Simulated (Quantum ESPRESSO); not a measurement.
# Ti₂CGe: crystal structure

Ti₂CGe (space group P6₃/mmc, No. 194), a = 3.053 Å and c = 12.936 Å. Cell and atoms were relaxed with vdW-DF in Quantum ESPRESSO.

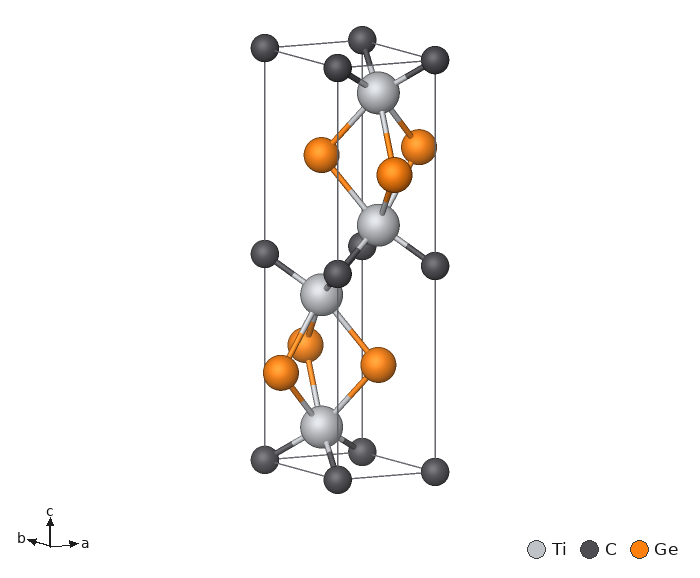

Thin lines mark the conventional cell. Atoms beyond the cell are drawn where they complete the neighbours of those inside.

Each Ti has three C and three Ge neighbours, three at 2.11 Å and three at 2.72 Å. Each C is bound to six Ti. Each Ge is bound to six Ti. Taken together, the bonds run through the whole crystal in three dimensions.

The conventional cell holds 2 formula units in 104.4 Å³, which makes a density of 5.74 g/cm³. The structure is taken as given: this run doesn't tell whether it is the form that the compound takes at room conditions.

The run (Quantum ESPRESSO's pw.x, cell relaxation, vdW-DF-cx, Ti2GeC, 8 atoms, k-mesh 9×9×2, cutoff 612.3 eV) took 3.3 min on 4 MPI ranks of AMD EPYC 7R13 (Zen 3), shared host.

[This study's Quantum ESPRESSO runs used version 7.5.]
